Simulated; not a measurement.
## C₃H₅O (charge +1): single-point calculation

System: C₃H₅O, charge +1.
Method: RHF-CCSD(T), frozen core/def2-TZVPP.

The geometry comes from this level: PBE0-D4/def2-TZVP.

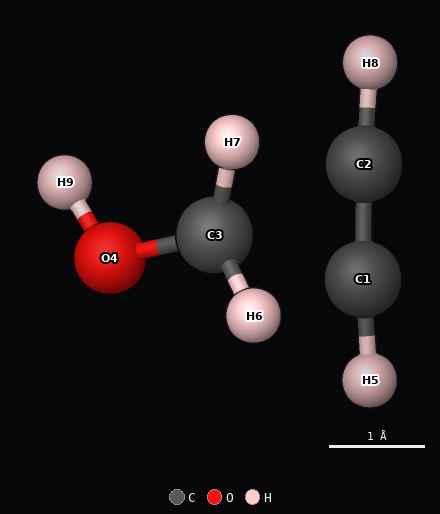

Fig. 1: The input geometry (ball-and-stick view, seen at a tilt; atoms are numbered from 1 in the order of the input).

Input file:
```yaml
crystal:
  periodic: [false, false, false]
  atoms:
    - {symbol: C, position_ang: [-0.298524, 1.019466, -1.104007]}
    - {symbol: C, position_ang: [0.087224, 1.650658, -0.145858]}
    - {symbol: C, position_ang: [0.509194, -0.486569, 0.161814]}
    - {symbol: O, position_ang: [-0.504054, -1.115990, 0.652991]}
    - {symbol: H, position_ang: [-0.695492, 0.565658, -1.990570]}
    - {symbol: H, position_ang: [0.876049, -0.882132, -0.780476]}
    - {symbol: H, position_ang: [1.258942, -0.045082, 0.815302]}
    - {symbol: H, position_ang: [0.405705, 2.268521, 0.670040]}
    - {symbol: H, position_ang: [-0.685155, -0.912188, 1.583228]}
basis:
  gaussian: {orbitals: def2-TZVPP}
total_charge: 1
correlation: {method: ccsd_t}
```

Command:
```bash
dft run in.yaml --threads 2 --pin off --events-out ev --progress --plain --max-ram 4352MiB
```

Output:
```
Functional definition: HF
  name "HF"
  cite "Fock, Z. Phys. 61, 126 (1930) doi:10.1007/BF01340294"
  parent pbe
  exchange = exact_x
  correlation = 0
1159 factors; integrals over basis functions are off by at most 7.0e-4 eV
mean field evaluation 1: about -5194.7388 eV, gradient 4.8e1 eV
mean field evaluation 2: about -5194.7468 eV, gradient 4.8e1 eV
mean field evaluation 4: about -5199.2720 eV, gradient 4.6e0 eV
mean field evaluation 8: about -5199.3298 eV, gradient 5.4e-4 eV
mean field evaluation 16: about -5199.3221 eV, gradient 2.7e-1 eV
mean field -5199.32976009 eV, -191.0718444509 hartree, gradient 2.9e-6 eV, S^2 0.000000; 0 other end points of the search recorded, 0 dependent functions left out
4 core orbitals not correlated: weight in the atoms' cores, before any rotation towards them, 1.000 or more for the frozen orbitals, at most 0.000 for the correlated occupied ones
reference -5199.32976009 eV, -191.0718444509 hartree; 11, 11 occupied and 179, 179 virtual orbitals, 1159 factors
second order -19.13826629 eV of doubles, -0.00000000 eV of singles
cycle   1  -19.12796944 eV  change    1.0e-2 eV  update   1.0e-1
cycle   2  -19.64067894 eV  change   -5.1e-1 eV  update   3.2e-2
cycle   3  -19.77459161 eV  change   -1.3e-1 eV  update   1.9e-2
cycle   4  -19.76638325 eV  change    8.2e-3 eV  update   5.9e-3
cycle   5  -19.76769054 eV  change   -1.3e-3 eV  update   3.4e-3
cycle   6  -19.76922791 eV  change   -1.5e-3 eV  update   1.1e-3
cycle   7  -19.76872589 eV  change    5.0e-4 eV  update   5.3e-4
cycle   8  -19.76857627 eV  change    1.5e-4 eV  update   1.8e-4
cycle   9  -19.76862999 eV  change   -5.4e-5 eV  update   5.3e-5
cycle  10  -19.76861471 eV  change    1.5e-5 eV  update   1.7e-5
```

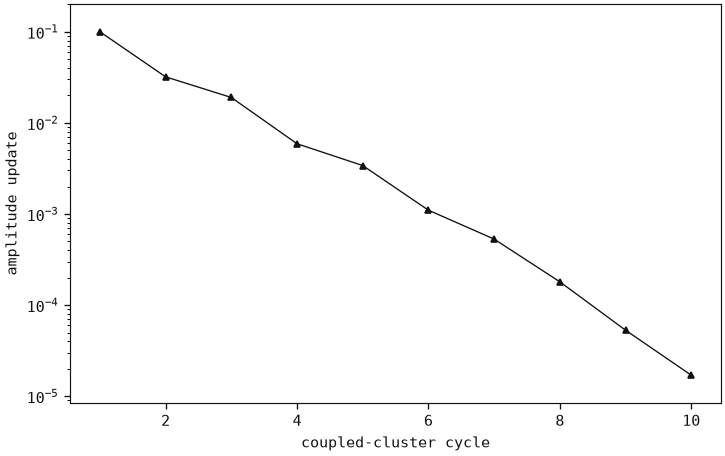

Fig. 2: Convergence of the coupled-cluster equations: amplitude update against the coupled-cluster cycle. The residual falls at every step.

```
perturbative correction -0.91538481 eV, -0.0336397713 hartree
Total energy: -5220.01375961 eV, -191.8319674133 hartree
```

Results in brief:

| quantity | value |
| --- | --- |
| outcome | converged |
| total energy | −5220.0138 eV |
| mean-field energy | −5199.3298 eV |
| CCSD correlation | −19.7686 eV |
| (T) correction | −0.9154 eV |
| T1 diagnostic | 0.015 |
| SCF solution under orbital rotations | stable |
| hardware | 2 threads of Arm Neoverse V2, 95 GiB of memory available, shared host |
| wall time | 57 s (CPU time 1.9 min) |
| peak memory | 2.3 GiB |
